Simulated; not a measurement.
# LaHg2: from the listed structure to its properties, part 2 of 2

Aim: for LaHg2, find the equilibrium cell, see whether it has a gap, which orbitals make up the states near it and how charge is shared and compare with the cell as listed.

DFT PBE, scalar-relativistic, plane waves, PAW. The steps go on from the part before.

## Step 4: Electronic structure at the relaxed geometry

input.yaml

```yaml
crystal:
  lattice:
    - [5.0976906623, 0.0, 0.0]
    - [-2.5488453312, 4.4147296142, 0.0]
    - [0.0, 0.0, 3.5889822803]
  atoms:
    - { symbol: La, position: [0.0, 0.0, 0.0] }
    - { symbol: Hg, position: [0.3333333333, 0.6666666667, 0.5] }
    - { symbol: Hg, position: [0.6666666667, 0.3333333333, 0.5] }
basis:
  ecutwfc: 420
kpoints:
  mp_grid: { grid: [12, 12, 12] }
  band_path:
    path:
      - [[0.0, 0.0, 0.0], [0.5, 0.0, 0.0], [0.33333333, 0.33333333, 0.0], [0.0, 0.0, 0.0], [0.0, 0.0, 0.5], [0.5, 0.0, 0.5], [0.33333333, 0.33333333, 0.5], [0.0, 0.0, 0.5]]
      - [[0.5, 0.0, 0.5], [0.5, 0.0, 0.0]]
      - [[0.33333333, 0.33333333, 0.5], [0.33333333, 0.33333333, 0.0]]
    npoints: 14
hamiltonian:
  xc: pbe
scf:
  occupations: { method: gaussian, width: 0.1 }
  n_extra_bands: 7
output:
  forces: true
  stress: true
  eigenvalues: true
  populations: true
  dos: { projected: true, de: 0.02, nscf_kmesh: { grid: [18, 18, 18] } }
  bader: true
  write_density: true
  write_potential: true
  elf: true
  volumetric_format: npy
```

On the command line:

```
$ dft run input.yaml --threads 1 --pin off --max-ram 2560MiB --backend cpu --events-out ev --progress --plain --runs-dir out
```

What it wrote:

```text
Warning: RAYON_NUM_THREADS=1 ignored (pool sized by the plan → 1); use --threads N
La: projections on atomic orbitals take those of the free atom [Kr 4d10] 4f0 5s2 5p6 5d1 6s2, of charge +0.00 (hamiltonian.pseudopotentials.projection_atoms); the dataset's partial waves leave at most 1.9e-5 of an orbital's norm unspanned inside its sphere
scf.n_extra_bands = 7 over 26 filled bands (N_el = 51.0): the run solves 33 bands
Engine: dft, x86_64-unknown-linux-gnu
Pseudopotentials: kind: paw
Pseudopotential: La, paw, valence charge 11, recommended cutoff 420 eV (normal), La.paw
Pseudopotential: Hg, paw, valence charge 20, recommended cutoff 420 eV (normal), Hg.paw
Functional definition: PBE
  parameter kappa = 0.804
  parameter beta = 0.06672455060314922
  exchange = pbe_x(kappa = kappa, mu = beta*pi^2/3)
  correlation = pbe_c(beta = beta)
Crystal: 3 atoms, lattice volume = 80.770 Å³
Basis set: ecut = 420 eV, 1577 PW (Γ), exchange–correlation on 72×72×48 points (8 copies of the dense FFT grid, shifted against one another)
Bands: 33, of which v1, the nominal top of the filled ones, is band 26 counted from 1 (25 counted from 0)
Symmetry: 24 space group operations
Space group: P6/mmm (ITA 191), of the structure as read, at distance tolerance 4.3e-5 Å
k-points: 133 of 1728
Non-local potential: La, projectors of the file, l = 0: 3, l = 1: 2, l = 2: 2, l = 3: 3
Non-local potential: Hg, projectors of the file, l = 0: 3, l = 1: 2, l = 2: 2, l = 3: 1
PAW form: soft (Blöchl's): semilocal exchange-correlation on the pseudo side does not see the compensation charge
PAW one-centre angular grid: La, 590 points (default); XC on 64 Gauss nodes
PAW one-centre angular grid: Hg, 590 points (default); XC on 64 Gauss nodes
Initial density: superposition of atomic densities (neutral atoms: chi_scale 0, normalization atom), corrected by the library's trained network
Initial wavefunctions: pseudopotential atomic-orbital guess
Functional: x = pbe(κ = 0.804, μ = 0.2195149727645171), c = pbe(β = 0.06672455060314922)
SCF iter   1: F=—  HF=-33878.511800 eV  |F-HF|=—  |Δ(HF+E_count)|=         —  Δρ=2.75e-3  dr2=1.36e-2  ethr=1.77e-3  ⟨swp⟩=5.0  Hψ=14482  notcnv=0
preconditioner: auto → Kerker (q_TF=auto, 2.527 Å⁻¹)  [metal: Δε(μ)=0.004 eV  Ē_g=9.445 eV  σ=0.100 eV  W_gap=0.02  n_scr=26 (ndim 8)  ℏωp=23.7 eV  f_vac=0.000  D(μ)=2.23/eV (n_scr^D=8)]
SCF iter   2: F=—  HF=-33878.510678 eV  |F-HF|=—  |Δ(HF+E_count)|=   1.12e-3  Δρ=1.65e-3  dr2=5.60e-3  ethr=2.67e-5  ⟨swp⟩=2.2  Hψ=7604  notcnv=0
SCF iter   3: F=—  HF=-33878.509365 eV  |F-HF|=—  |Δ(HF+E_count)|=   1.31e-3  Δρ=2.96e-4  dr2=1.44e-4  ethr=1.10e-5  ⟨swp⟩=2.0  Hψ=5030  notcnv=0
SCF iter   4: F=—  HF=-33878.509337 eV  |F-HF|=—  |Δ(HF+E_count)|=   2.79e-5  Δρ=9.71e-5  dr2=9.82e-6  ethr=2.83e-7  ⟨swp⟩=2.1  Hψ=7271  notcnv=0
SCF iter   5: F=—  HF=-33878.509370 eV  |F-HF|=—  |Δ(HF+E_count)|=   3.22e-5  Δρ=3.28e-5  dr2=7.69e-7  ethr=1.93e-8  ⟨swp⟩=2.2  Hψ=6780  notcnv=0  defer=3
SCF iter   6: F=-33878.509370 eV  HF=-33878.509370 eV  |F-HF|=5.84e-9  |Δ(HF+E_count)|=   3.25e-8  Δρ=7.93e-6  dr2=5.84e-8  ethr=1.96e-10  ⟨swp⟩=11.8  Hψ=32661  notcnv=0
SCF 1 converged in 6 iterations: F = -33878.509370 eV  dr2 = 5.84e-8
NSCF: frozen V_eff on 129 k-points
NSCF: frozen V_eff on 370 k-points
SCF converged after 6 iterations
Free energy (F): -33878.509370 eV
Harris-Foulkes:  -33878.509370 eV  (|F-HF|=5.84e-9)
Internal energy: -33878.498923 eV  (E = F + TS)
E sigma→0 (E₀):  -33878.504146 eV
Entropy (-TS):   -0.010447 eV (-3.482 meV/atom)
Fermi energy:    14.161449 eV
--- Per-component energies (eV) ---
  E_band       = -837.142772
  E_kinetic    = 1398.958168
  E_local      = -6135.892992  (includes V_loc(G=0)·N_el)
  E_nonlocal   = 236.353228
  E_hartree    = 2640.577851
  E_xc         = -581.835080
  E_vxc        = -674.459366  (∫ρ·V_xc dr)
  E_paw        = -25303.049975  (= ΣΔE_a)
  E_vpaw       = -943.269863  (= ΣTr[D̂ρ^β])
  E_aug_tail   = 0.001889  (compensation charges beyond the density's cutoff)
  E_ewald      = -6133.612012
  E_smearing   = -0.010447  (= −TS)
  E_closure    = 0.000000  (closes the sum)
  Σ components = -33878.509370   (vs F -33878.509370, Δ=0.00e0)
--- Forces (eV/Å), atoms counted from 1 ---
  atom   1  La     0.00000000     0.00000000     0.00000000
  atom   2  Hg     0.00000000    -0.00000000     0.00000000
  atom   3  Hg    -0.00000000     0.00000000     0.00000000
  max |Σ_I F_I| component: 3.70e-17 eV/Å
--- Stress (GPa, compression-positive) ---
       -0.006239       0.000000       0.000000
       -0.000000      -0.006239       0.000000
        0.000000       0.000000       0.019917
  P = ⅓ Tr σ = 0.0025 GPa (0.025 kbar)
--- Band table (eV; the first three rows and the last of 133) ---
  k-point 0: bands = ["-101.1727", "-101.1701", "-49.6168", "-49.6168", "-49.5815", "-49.5749", "-49.5749", "-49.5744", "-19.0312", "-2.7503", "-2.7503", "-2.2131", "5.8887", "6.5131", "6.6862", "6.6862", "6.8428", "6.8428", "7.0016", "7.0575", "7.0575", "7.4021", "7.4021", "13.0817", "13.0817", "13.3659", "13.8440", "15.4889", "15.4889", "15.7525", "15.7632", "15.8263", "15.8263"]
  k-point 1: bands = ["-101.1727", "-101.1701", "-49.6168", "-49.6168", "-49.5818", "-49.5749", "-49.5749", "-49.5746", "-19.0242", "-2.7408", "-2.7408", "-2.2958", "5.9359", "6.6076", "6.6832", "6.6832", "6.8160", "6.8160", "7.0410", "7.0410", "7.0515", "7.3976", "7.3976", "13.1899", "13.1899", "13.4205", "14.0234", "15.4772", "15.4772", "15.7070", "15.7650", "15.8287", "15.8287"]
  k-point 2: bands = ["-101.1727", "-101.1700", "-49.6168", "-49.6168", "-49.5825", "-49.5753", "-49.5749", "-49.5749", "-19.0049", "-2.7145", "-2.7145", "-2.5137", "6.0438", "6.6601", "6.6601", "6.7607", "6.7607", "6.9047", "6.9966", "6.9966", "7.1900", "7.3841", "7.3841", "13.4976", "13.4976", "13.5897", "14.4529", "15.4280", "15.4280", "15.4693", "15.7699", "15.8399", "15.8399"]
  k-point 132: bands = ["-101.1714", "-101.1714", "-49.6202", "-49.5956", "-49.5956", "-49.5817", "-49.5817", "-49.5710", "-18.9226", "-3.2697", "-2.6475", "-2.6475", "6.1435", "6.3132", "6.4164", "6.4164", "6.8974", "6.8974", "7.3743", "7.5462", "7.5462", "7.9503", "9.8988", "9.8988", "13.6254", "13.6254", "14.5992", "15.5419", "15.5419", "15.6128", "15.6961", "15.7833", "15.9304"]
--- Löwdin populations: 3 sites ---
  site symbol       q [e]
     0     La     11.7452
     1     Hg     19.2287
     2     Hg     19.2287
  spilling = 0.015638 (of n_electrons = 51.000000)
--- Bader charges: 3 sites ---
  site symbol  charge [e]  shift [e]
     0     La      1.3222     0.0000
     1     Hg     -0.6611     0.0000
     2     Hg     -0.6611     0.0000
  estimated error of the sums over rays = 5.3e-4 e
```

Run time: 34 s. Hardware: 1 thread of Intel Xeon 6975P-C (Granite Rapids), shared host; peak memory 0.82 GiB.

Per atom:

| atom | Löwdin electrons | Bader charge (e) | Bader volume (Å³) |
| --- | --- | --- | --- |
| La1 | 11.75 | +1.32 | 24.5 |
| Hg2 | 19.23 | -0.66 | 28.1 |
| Hg3 | 19.23 | -0.66 | 28.1 |

The Löwdin counts miss 0.80 of the 51 electrons, which the atomic orbitals do not span, so they are no charges.

From bands.tsv, the levels nearest the Fermi level at the path's corners, in eV from the Fermi level:

| point | band 23 | band 24 | band 25 | band 26 | band 27 | band 28 | band 29 | band 30 |
| --- | --- | --- | --- | --- | --- | --- | --- | --- |
| Γ | -6.76 | -1.08 | -1.08 | -0.80 | -0.32 | 1.33 | 1.33 | 1.59 |
| M | -5.24 | -5.20 | -0.56 | -0.15 | 1.34 | 1.39 | 1.52 | 1.57 |
| K | -4.86 | -4.86 | -2.47 | 0.32 | 1.29 | 1.29 | 1.55 | 1.59 |
| Γ | -6.76 | -1.08 | -1.08 | -0.80 | -0.32 | 1.33 | 1.33 | 1.59 |
| A | -4.84 | -2.75 | 0.62 | 0.62 | 0.86 | 0.86 | 1.18 | 1.40 |
| L | -4.63 | -2.80 | -1.52 | -0.79 | -0.26 | 1.36 | 1.47 | 1.54 |
| H | -4.26 | -4.26 | -0.54 | -0.54 | 0.44 | 1.38 | 1.38 | 1.45 |
| A | -4.84 | -2.75 | 0.62 | 0.62 | 0.86 | 0.86 | 1.18 | 1.40 |
| L | -4.63 | -2.80 | -1.52 | -0.79 | -0.26 | 1.36 | 1.47 | 1.54 |
| M | -5.24 | -5.20 | -0.56 | -0.15 | 1.34 | 1.39 | 1.52 | 1.57 |
| H | -4.26 | -4.26 | -0.54 | -0.54 | 0.44 | 1.38 | 1.38 | 1.45 |
| K | -4.86 | -4.86 | -2.47 | 0.32 | 1.29 | 1.29 | 1.55 | 1.59 |

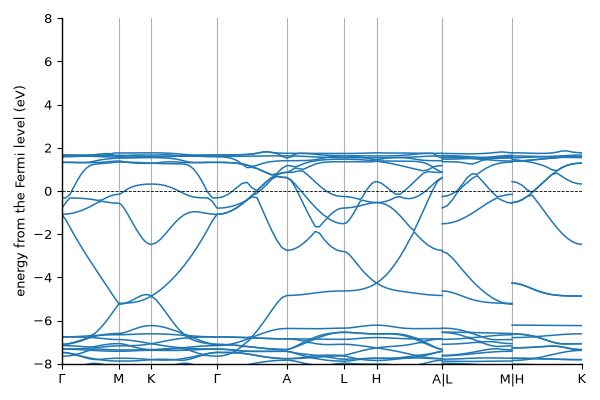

Bands along the path. Deeper bands lie below the window drawn.

States per cell in windows of 1 eV, from dos.tsv and pdos.tsv (zero at the Fermi level):

```
from  to  total  La 5d  La 4f  Hg 6s  Hg 5d
  -8  -7  11.46   0.19   0.01   0.42  10.69
  -7  -6   7.81   0.07   0.01   0.21   7.41
  -6  -5   0.92   0.07   0.00   0.50   0.22
  -5  -4   1.16   0.25   0.00   0.64   0.18
  -4  -3   0.72   0.22   0.01   0.39   0.05
  -3  -2   0.50   0.16   0.01   0.21   0.02
  -2  -1   0.97   0.39   0.03   0.11   0.02
  -1   0   2.17   1.18   0.13   0.09   0.04
```

The solved bands begin to run out at 1.7 eV, so nothing above is shown.

Below -8 eV lie 25 or so more states.

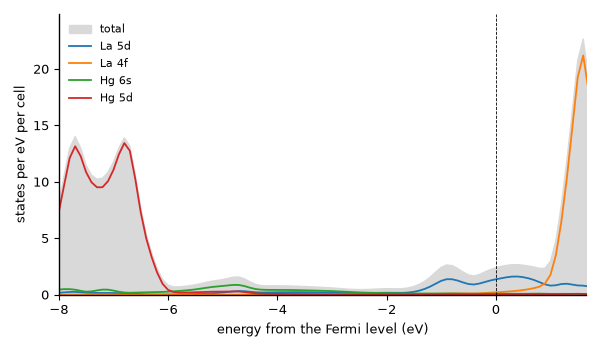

Total and projected density of states, smoothed over about 0.40 eV.

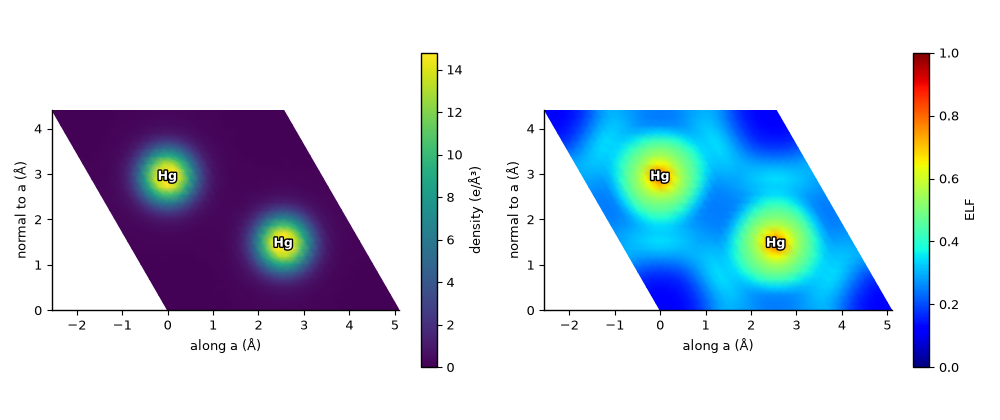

Density (left) and ELF (right) in a lattice plane of the grid's cell (edges 5.10 and 5.10 Å, at 0.500 of the third edge), which holds Hg. Only atoms in the plane are labelled; the density scale stops at 14.79 e/Å³. Both are smooth fields of the valence electrons: close to the nuclei they are not physical.

## Step 5: Back to the database's cell

input.yaml

```yaml
crystal:
  lattice:
    - [4.958, 0.0, 0.0]
    - [-2.479, 4.293753952, 0.0]
    - [0.0, 0.0, 3.64]
  atoms:
    - { symbol: La, position: [0.0, 0.0, 0.0] }
    - { symbol: Hg, position: [0.3333333333, 0.6666666667, 0.5] }
    - { symbol: Hg, position: [0.6666666667, 0.3333333333, 0.5] }
basis:
  ecutwfc: 420
kpoints:
  mp_grid: { grid: [12, 12, 12] }
hamiltonian:
  xc: pbe
scf:
  occupations: { method: gaussian, width: 0.1 }
output:
  forces: true
  stress: true
  eigenvalues: true
  populations: true
```

On the command line:

```
$ dft run input.yaml --threads 1 --pin off --max-ram 2560MiB --backend cpu --events-out ev --progress --plain --runs-dir out
```

What it wrote, cut to the lines that bear on the results:

```text
[...]
SCF converged after 6 iterations
Free energy (F): -33878.459814 eV
[...]
E sigma→0 (E₀):  -33878.453768 eV
Entropy (-TS):   -0.012092 eV (-4.031 meV/atom)
Fermi energy:    14.900475 eV
[...]
--- Forces (eV/Å), atoms counted from 1 ---
  atom   1  La    -0.00000000    -0.00000000     0.00000000
  atom   2  Hg    -0.00000000    -0.00000000     0.00000000
  atom   3  Hg    -0.00000000     0.00000000     0.00000000
[...]
--- Stress (GPa, compression-positive) ---
        4.239448       0.000000       0.000000
        0.000000       4.239448       0.000000
        0.000000       0.000000       1.665117
  P = ⅓ Tr σ = 3.3813 GPa (33.813 kbar)
--- Band table (eV; the first three rows and the last of 133) ---
[...]
--- Löwdin populations: 3 sites ---
  site symbol       q [e]
     0     La     11.8139
     1     Hg     19.1882
     2     Hg     19.1882
  spilling = 0.015876 (of n_electrons = 51.000000)
```

It took 9.2 s on 1 thread of Intel Xeon 6975P-C (Granite Rapids), shared host; peak memory 0.56 GiB.

Per atom:

| atom | Löwdin electrons |
| --- | --- |
| La1 | 11.81 |
| Hg2 | 19.19 |
| Hg3 | 19.19 |

The Löwdin counts miss 0.81 of the 51 electrons, which the atomic orbitals do not span, so they are no charges.

## Step 6: What came out

This closing draws on all 2 parts. Changes of volume or cell count from the first structure of part 1.

| quantity | value |
| --- | --- |
| relaxed cell | a = 5.098 Å, b = 5.098 Å, c = 3.589 Å, α = 90.00°, β = 90.00°, γ = 120.00° |
| space group (0.01 Å) | P6/mmm (No. 191) |
| volume | 26.92 Å³/atom |
| gap | none (metal) |
| states at the Fermi level | 2.42 per eV per cell |
| Bader charges | La +1.32, Hg -0.66 e |
| listed cell | 16.8 meV/atom above the relaxed cell, 3.4 GPa, gap none (metal) |

The relaxed volume is 4.2 % larger than at the start. The shape changed too: the edges of the input's cell moved by +2.8, +2.8, -1.4 %. There is no gap at this level. Bader charges reach 1.3 e, so charge transfer in this metal is strong. Held at the listed cell, the crystal is under 3.4 GPa and lies 16.8 meV/atom higher. Spin-orbit coupling is left out, which matters for the bands of Hg, La.
